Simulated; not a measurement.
## Phonon calculation of NaHF2

NaHF2 (4 atoms in the cell), computed with DFT, PBEsol, PAW with the program's default frozen-core files, scalar-relativistic; harmonic phonons by finite displacements, no spin polarisation.

The structure derives from an entry of the Crystallography Open Database. It belongs to a series of runs on one base structure; here: zone-centre phonons by PAW under 2 GPa.

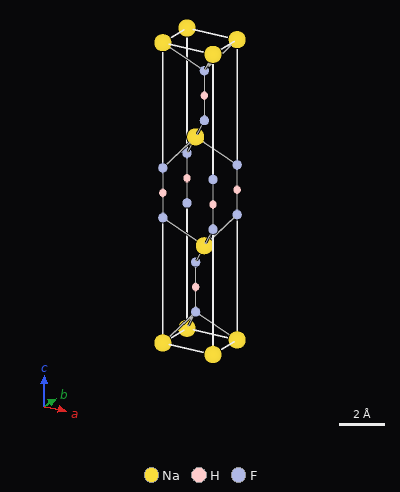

Fig. 1: The structure as given in the input (ball-and-stick view of the cell 3 times as large as that of the calculation, set on its symmetry axes, seen slightly off an axis). An atom can appear more than once, as a periodic image.

## Input file
```yaml
crystal:
  lattice:
    - [1.69253773734, 0.97718711827, 4.56549470714]
    - [-1.69253773734, 0.97718711827, 4.56549470714]
    - [0.0, -1.95437423654, 4.56549470714]
  atoms:
    - { symbol: Na, position: [0.0, 0.0, 0.0] }
    - { symbol: H, position: [0.5, 0.5, 0.5] }
    - { symbol: F, position: [0.416953253555, 0.416953253555, 0.416953253555] }
    - { symbol: F, position: [0.583046746445, 0.583046746445, 0.583046746445] }
kpoints:
  mp_grid: { grid: [8, 8, 8] }
scf:
  occupations: { method: fixed }
hamiltonian:
  xc: pbesol
  pseudopotentials: { kind: paw }
phonons:
  supercell: [1, 1, 1]
```

Launched with:
```bash
dft run input.yaml --threads 1 --pin off --max-ram 3072MiB --backend cpu --events-out ev --progress --plain --runs-dir out
```

## Log
```
Engine: dft, x86_64-unknown-linux-gnu
Pseudopotentials: kind: paw
Pseudopotential: Na, paw, valence charge 9, recommended cutoff 420 eV (normal), Na.paw
Pseudopotential: H, paw, valence charge 1, recommended cutoff 420 eV (normal), H.paw
Pseudopotential: F, paw, valence charge 7, recommended cutoff 420 eV (normal), F.paw
Functional definition: PBEsol
  exchange = pbesol_x
  correlation = pbesol_c
Crystal: 4 atoms, lattice volume = 45.306 Å³
Basis set: ecut = 420 eV, 897 PW (Γ), exchange–correlation on 72×72×72 points (8 copies of the dense FFT grid, shifted against one another)
Bands: 16, of which v1, the nominal top of the filled ones, is band 12 counted from 1 (11 counted from 0)
Symmetry: 12 space group operations
k-points: 65 of 512
Non-local potential: Na, projectors of the file, l = 0: 3, l = 1: 2, l = 2: 1
Non-local potential: H, projectors of the file, l = 0: 2, l = 1: 1
Non-local potential: F, projectors of the file, l = 0: 2, l = 1: 2, l = 2: 1
PAW form: soft (Blöchl's): semilocal exchange-correlation on the pseudo side does not see the compensation charge
PAW frozen core: Na, regenerated for the run's functional, and the local potential with it (the file was generated under x = pbe(κ = 0.804, μ = 0.2195149727645171), c = pbe(β = 0.06672455060314922))
PAW frozen core: F, regenerated for the run's functional, and the local potential with it (the file was generated under x = pbe(κ = 0.804, μ = 0.2195149727645171), c = pbe(β = 0.06672455060314922))
PAW one-centre angular grid: Na, 110 points (default); XC on 64 Gauss nodes
PAW one-centre angular grid: H, 110 points (default); XC on 64 Gauss nodes
PAW one-centre angular grid: F, 110 points (default); XC on 64 Gauss nodes
Initial density: superposition of atomic densities (neutral atoms: chi_scale 0, normalization atom), corrected by the library's trained network
Initial wavefunctions: pseudopotential atomic-orbital guess
Functional: x = pbesol(κ = 0.804, μ = 0.12345679012345678), c = pbesol(β = 0.046)
SCF iter   1: F=—  HF=-3095.898727 eV  |F-HF|=—  |Δ(HF+E_count)|=         —  Δρ=1.01e-2  dr2=2.52e-2  ethr=1.77e-3  ⟨swp⟩=4.1  Hψ=4882  notcnv=0  defer=99
preconditioner: auto → none  [insulator: Δε(μ)=6.945 eV  Ē_g=22.603 eV  n_scr=14 (ndim 8)  ℏωp=25.9 eV  f_vac=0.245  ε∞_Penn≈2.3]
SCF iter   2: F=—  HF=-3095.892007 eV  |F-HF|=—  |Δ(HF+E_count)|=   6.72e-3  Δρ=3.51e-3  dr2=2.99e-3  ethr=1.05e-4  ⟨swp⟩=2.0  Hψ=2371  notcnv=0  defer=130
SCF iter   3: F=—  HF=-3095.891135 eV  |F-HF|=—  |Δ(HF+E_count)|=   8.72e-4  Δρ=6.52e-4  dr2=5.56e-5  ethr=1.24e-5  ⟨swp⟩=2.0  Hψ=1758  notcnv=0  defer=130
SCF iter   4: F=—  HF=-3095.891231 eV  |F-HF|=—  |Δ(HF+E_count)|=   9.62e-5  Δρ=1.63e-4  dr2=2.55e-6  ethr=2.32e-7  ⟨swp⟩=2.2  Hψ=1825  notcnv=0  defer=130
SCF iter   5: F=—  HF=-3095.891244 eV  |F-HF|=—  |Δ(HF+E_count)|=   1.32e-5  Δρ=2.09e-5  dr2=5.66e-8  ethr=1.06e-8  ⟨swp⟩=2.0  Hψ=1788  notcnv=0  defer=11
SCF iter   6: F=—  HF=-3095.891245 eV  |F-HF|=—  |Δ(HF+E_count)|=   1.95e-7  Δρ=2.92e-6  dr2=1.68e-9  ethr=2.36e-10  ⟨swp⟩=2.0  Hψ=1755  notcnv=0  defer=35
SCF iter   7: F=-3095.891245 eV  HF=-3095.891245 eV  |F-HF|=1.20e-10  |Δ(HF+E_count)|=   3.59e-9  Δρ=4.56e-7  dr2=5.49e-11  ethr=1.00e-12  ⟨swp⟩=7.0  Hψ=5184  notcnv=0
SCF 1 converged in 7 iterations: F = -3095.891245 eV  dr2 = 5.49e-11
  greatest PAW one-centre occupation: 0.999 electrons in one spin orbital (limit 2), on the Na atom at site 0 (counted from 0), in its partial waves of l = 0
Symmetry: 2 space group operations
k-points: 150 of 512 (time reversal used)
Initial density: handed on by an earlier stage of this run
Initial wavefunctions: those handed on with the density
iter 1 solved again at ethr=1.11e-7 eV; its pass at ethr=3.10e-3 eV (dr2=2.67e-5 eV) is discarded
SCF iter   1: F=—  HF=-3095.891263 eV  |F-HF|=—  |Δ(HF+E_count)|=         —  Δρ=4.75e-4  dr2=5.94e-5  ethr=1.11e-7  ⟨swp⟩=2.7  Hψ=12498  notcnv=0  defer=162
eigensolver tolerance schedule calibrated: the retry pair's looser diagonalisation under-reported the residual by θ = 0.55 (0.12/decade); ethr = c·dr2/N_el runs at the constant in force after the calibration composes with the one it found (an armed cap, an earlier calibration), c = 6.5e-2
preconditioner: auto → none  [insulator: Δε(μ)=7.085 eV  Ē_g=22.702 eV  n_scr=14 (ndim 8)  ℏωp=25.9 eV  f_vac=0.243  ε∞_Penn≈2.3]
SCF iter   2: F=—  HF=-3095.891239 eV  |F-HF|=—  |Δ(HF+E_count)|=   2.33e-5  Δρ=2.04e-4  dr2=9.96e-6  ethr=1.11e-7  ⟨swp⟩=2.2  Hψ=3671  notcnv=0  defer=127
SCF iter   3: F=—  HF=-3095.891233 eV  |F-HF|=—  |Δ(HF+E_count)|=   6.53e-6  Δρ=9.31e-5  dr2=2.37e-6  ethr=2.71e-8  ⟨swp⟩=2.0  Hψ=3867  notcnv=0
SCF iter   4: F=—  HF=-3095.891234 eV  |F-HF|=—  |Δ(HF+E_count)|=   1.25e-6  Δρ=1.13e-5  dr2=1.30e-8  ethr=6.44e-9  ⟨swp⟩=2.0  Hψ=3818  notcnv=0
SCF iter   5: F=—  HF=-3095.891234 eV  |F-HF|=—  |Δ(HF+E_count)|=   2.04e-8  Δρ=1.64e-6  dr2=3.85e-10  ethr=3.53e-11  ⟨swp⟩=2.3  Hψ=4029  notcnv=0
SCF iter   6: F=—  HF=-3095.891234 eV  |F-HF|=—  |Δ(HF+E_count)|=  2.81e-10  Δρ=2.63e-7  dr2=1.29e-11  ethr=1.05e-12  ⟨swp⟩=2.0  Hψ=3929  notcnv=0
SCF iter   7: F=—  HF=-3095.891234 eV  |F-HF|=—  |Δ(HF+E_count)|=    0.00e0  Δρ=1.85e-7  dr2=8.47e-12  ethr=1.00e-12  ⟨swp⟩=5.9  Hψ=10023  notcnv=0
SCF iter   8: F=-3095.891234 eV  HF=-3095.891234 eV  |F-HF|=9.09e-13  |Δ(HF+E_count)|=  1.82e-12  Δρ=5.22e-8  dr2=6.29e-13  ethr=1.00e-12  ⟨swp⟩=5.0  Hψ=9057  notcnv=0
SCF 2 converged in 8 iterations: F = -3095.891234 eV  dr2 = 6.29e-13
iter 1 solved again at ethr=4.25e-8 eV; its pass at ethr=3.10e-3 eV (dr2=1.02e-5 eV) is discarded
SCF iter   1: F=—  HF=-3095.891224 eV  |F-HF|=—  |Δ(HF+E_count)|=         —  Δρ=1.77e-4  dr2=9.20e-6  ethr=4.25e-8  ⟨swp⟩=2.2  Hψ=11304  notcnv=0  defer=174
SCF iter   2: F=—  HF=-3095.891225 eV  |F-HF|=—  |Δ(HF+E_count)|=   7.52e-7  Δρ=1.21e-4  dr2=2.84e-6  ethr=3.83e-8  ⟨swp⟩=2.3  Hψ=3562  notcnv=0  defer=89
SCF iter   3: F=—  HF=-3095.891223 eV  |F-HF|=—  |Δ(HF+E_count)|=   1.20e-6  Δρ=4.49e-5  dr2=4.95e-7  ethr=1.18e-8  ⟨swp⟩=2.0  Hψ=3664  notcnv=0
SCF iter   4: F=—  HF=-3095.891224 eV  |F-HF|=—  |Δ(HF+E_count)|=   2.43e-7  Δρ=7.54e-6  dr2=8.13e-9  ethr=2.06e-9  ⟨swp⟩=2.3  Hψ=3203  notcnv=0
SCF iter   5: F=—  HF=-3095.891224 eV  |F-HF|=—  |Δ(HF+E_count)|=   8.73e-9  Δρ=7.56e-7  dr2=7.44e-11  ethr=3.39e-11  ⟨swp⟩=2.2  Hψ=3474  notcnv=0
SCF iter   6: F=-3095.891224 eV  HF=-3095.891224 eV  |F-HF|=9.09e-13  |Δ(HF+E_count)|=  5.00e-11  Δρ=1.18e-7  dr2=1.54e-12  ethr=1.00e-12  ⟨swp⟩=5.9  Hψ=10666  notcnv=0
SCF 3 converged in 6 iterations: F = -3095.891224 eV  dr2 = 1.54e-12
iter 1 solved again at ethr=6.04e-8 eV; its pass at ethr=3.10e-3 eV (dr2=1.45e-5 eV) is discarded
SCF iter   1: F=—  HF=-3095.891218 eV  |F-HF|=—  |Δ(HF+E_count)|=         —  Δρ=2.90e-4  dr2=7.23e-6  ethr=6.04e-8  ⟨swp⟩=3.1  Hψ=12226  notcnv=0  defer=192
preconditioner: auto → none  [insulator: Δε(μ)=7.087 eV  Ē_g=22.704 eV  n_scr=14 (ndim 8)  ℏωp=25.9 eV  f_vac=0.243  ε∞_Penn≈2.3]
SCF iter   2: F=—  HF=-3095.891220 eV  |F-HF|=—  |Δ(HF+E_count)|=   2.26e-6  Δρ=1.41e-4  dr2=1.46e-6  ethr=3.01e-8  ⟨swp⟩=2.0  Hψ=3279  notcnv=0  defer=136
SCF iter   3: F=—  HF=-3095.891220 eV  |F-HF|=—  |Δ(HF+E_count)|=   9.50e-8  Δρ=5.93e-5  dr2=3.34e-7  ethr=6.10e-9  ⟨swp⟩=2.0  Hψ=3300  notcnv=0  defer=7
SCF iter   4: F=—  HF=-3095.891220 eV  |F-HF|=—  |Δ(HF+E_count)|=   2.96e-8  Δρ=9.60e-6  dr2=1.68e-8  ethr=1.39e-9  ⟨swp⟩=2.0  Hψ=3271  notcnv=0  defer=7
SCF iter   5: F=—  HF=-3095.891220 eV  |F-HF|=—  |Δ(HF+E_count)|=  7.78e-10  Δρ=4.10e-6  dr2=3.03e-9  ethr=7.00e-11  ⟨swp⟩=2.0  Hψ=3964  notcnv=0  defer=7
SCF iter   6: F=—  HF=-3095.891220 eV  |F-HF|=—  |Δ(HF+E_count)|=  5.52e-10  Δρ=1.03e-6  dr2=1.61e-10  ethr=1.26e-11  ⟨swp⟩=2.0  Hψ=3270  notcnv=0  defer=7
SCF iter   7: F=-3095.891220 eV  HF=-3095.891220 eV  |F-HF|=1.82e-12  |Δ(HF+E_count)|=  1.36e-12  Δρ=1.56e-7  dr2=3.76e-12  ethr=1.00e-12  ⟨swp⟩=4.2  Hψ=11715  notcnv=0
SCF 4 converged in 7 iterations: F = -3095.891220 eV  dr2 = 3.76e-12
iter 1 solved again at ethr=8.65e-12 eV; its pass at ethr=3.10e-3 eV (dr2=2.08e-9 eV) is discarded
SCF iter   1: F=—  HF=-3095.891218 eV  |F-HF|=—  |Δ(HF+E_count)|=         —  Δρ=5.91e-6  dr2=1.77e-9  ethr=8.65e-12  ⟨swp⟩=2.8  Hψ=12867  notcnv=0  defer=150
preconditioner: auto → none  [insulator: Δε(μ)=7.084 eV  Ē_g=22.699 eV  n_scr=14 (ndim 8)  ℏωp=25.9 eV  f_vac=0.243  ε∞_Penn≈2.3]
SCF iter   2: F=—  HF=-3095.891220 eV  |F-HF|=—  |Δ(HF+E_count)|=   1.92e-6  Δρ=2.88e-6  dr2=4.14e-10  ethr=7.36e-12  ⟨swp⟩=2.1  Hψ=4216  notcnv=0  defer=150
SCF iter   3: F=—  HF=-3095.891220 eV  |F-HF|=—  |Δ(HF+E_count)|=  2.79e-10  Δρ=1.29e-6  dr2=1.02e-10  ethr=1.72e-12  ⟨swp⟩=2.0  Hψ=3286  notcnv=0  defer=150
SCF iter   4: F=-3095.891220 eV  HF=-3095.891220 eV  |F-HF|=0.00e0  |Δ(HF+E_count)|=  8.50e-11  Δρ=1.25e-7  dr2=3.10e-12  ethr=1.00e-12  ⟨swp⟩=4.7  Hψ=11039  notcnv=0
SCF 5 converged in 4 iterations: F = -3095.891220 eV  dr2 = 3.10e-12
SCF converged after 7 iterations
Free energy (F): -3095.891245 eV
Harris-Foulkes:  -3095.891245 eV  (|F-HF|=1.20e-10)
Internal energy: -3095.891245 eV  (E = F + TS)
E sigma→0 (E₀):  -3095.891245 eV
Fermi energy:    -1.422754 eV
--- Per-component energies (eV) ---
  E_band       = -330.384371
  E_kinetic    = 548.206404
  E_local      = -2631.021402  (includes V_loc(G=0)·N_el)
  E_nonlocal   = 265.402404
  E_hartree    = 961.585883
  E_xc         = -205.041302
  E_vxc        = -264.651012  (∫ρ·V_xc dr)
  E_paw        = -641.606637  (= ΣΔE_a)
  E_vpaw       = -171.495400  (= ΣTr[D̂ρ^β])
  E_aug_tail   = 0.003132  (compensation charges beyond the density's cutoff)
  E_ewald      = -1393.559305
  E_core_change = 0.139579  (= ΣΔE_core)
  E_smearing   = -0.000000  (= −TS)
  E_closure    = 0.000000  (closes the sum)
  Σ components = -3095.891245   (vs F -3095.891245, Δ=0.00e0)
--- Forces (eV/Å), atoms counted from 1 ---
  atom   1  Na    -0.00000000     0.00000000    -0.00000000
  atom   2  H     -0.00000000     0.00000000     0.00000000
  atom   3  F     -0.00000000    -0.00000000     0.00004965
  atom   4  F      0.00000000     0.00000000    -0.00004965
  max |Σ_I F_I| component: 1.16e-18 eV/Å
--- Band table (eV; the first three rows and the last of 65) ---
  k-point 0: bands = ["-47.4892", "-21.8844", "-20.7976", "-19.5496", "-19.5496", "-19.3117", "-6.4862", "-1.9176", "-1.9176", "-1.6723", "-1.6723", "-1.6102", "5.6625", "12.0016", "13.2345", "16.2248"]
  k-point 1: bands = ["-47.4882", "-21.8873", "-20.7662", "-19.5530", "-19.5385", "-19.3439", "-6.4287", "-2.1329", "-1.9461", "-1.7885", "-1.6862", "-1.5739", "6.1034", "12.1297", "13.4009", "16.0187"]
  k-point 2: bands = ["-47.4859", "-21.8939", "-20.6839", "-19.5613", "-19.5178", "-19.4222", "-6.2863", "-2.5961", "-2.0145", "-1.9272", "-1.7198", "-1.6294", "7.2309", "12.3389", "13.8586", "14.4659"]
  k-point 64: bands = ["-47.4892", "-21.8704", "-20.7224", "-19.5495", "-19.5495", "-19.4532", "-5.8222", "-2.6288", "-2.1469", "-2.1469", "-1.4228", "-1.4228", "7.4022", "8.6710", "14.9780", "18.0343"]
--- Phonons: 4 displaced members + reference (amplitude 0.0025 Å, Σ member SCF iterations 25) ---
  symmetry images taken by strict's conditions (phonons.symmetry_images: auto; settled by no image being taken that strict refuses)
  ASR residual: 5.826e-4 → 0.000e0 eV/Å²; symmetrization residual: 1.059e-4 eV/Å²
  largest component of a force at the reference: 5.0e-5 eV/Å
  ASR residual per site (eV/Å²): 1.97e-4 5.83e-4 3.67e-4 3.67e-4
  Γ frequencies (cm⁻¹): 0.00 0.00 0.00 164.10 164.10 231.21 250.91 250.91 666.26 1155.04 1155.04 1707.77
  density of states and harmonic sums: on the 21×21×21 q-mesh, interpolated from the force constants of a 1×1×1 supercell (no non-analytic term)
  largest difference from the sums on the solved wave vectors: F 4.99e-1 eV, S 7.57e-4 and C_V 2.58e-4 eV/K
  zero-point energy: 0.372959 eV/cell   skipped modes (ω ≤ 0): 3   left out of the sums: 2.70e-5 of the cell's modes: C_V's classical limit lies that fraction below 3 k_B per atom; for a crystal, a wire or a layer, F and S can be off by more, and a phonons.interpolated_qmesh denser along its periods is the remedy for the sampling
```

## Results in brief

| quantity | value |
| --- | --- |
| outcome | converged |
| space group (tolerance 0.01 Å) | R-3m (166) |
| electrons treated | 24 |
| free energy | −3095.8912 eV |
| Fermi energy | −1.423 eV |
| gap on the k-point mesh | 7.09 eV |
| largest force (length of the vector) | under 0.001 eV/Å |
| hardware | 1 thread of Intel Xeon (Sapphire Rapids), 64 GiB of memory available, shared host |
| wall time | 25 s |
| peak memory | 0.49 GiB |
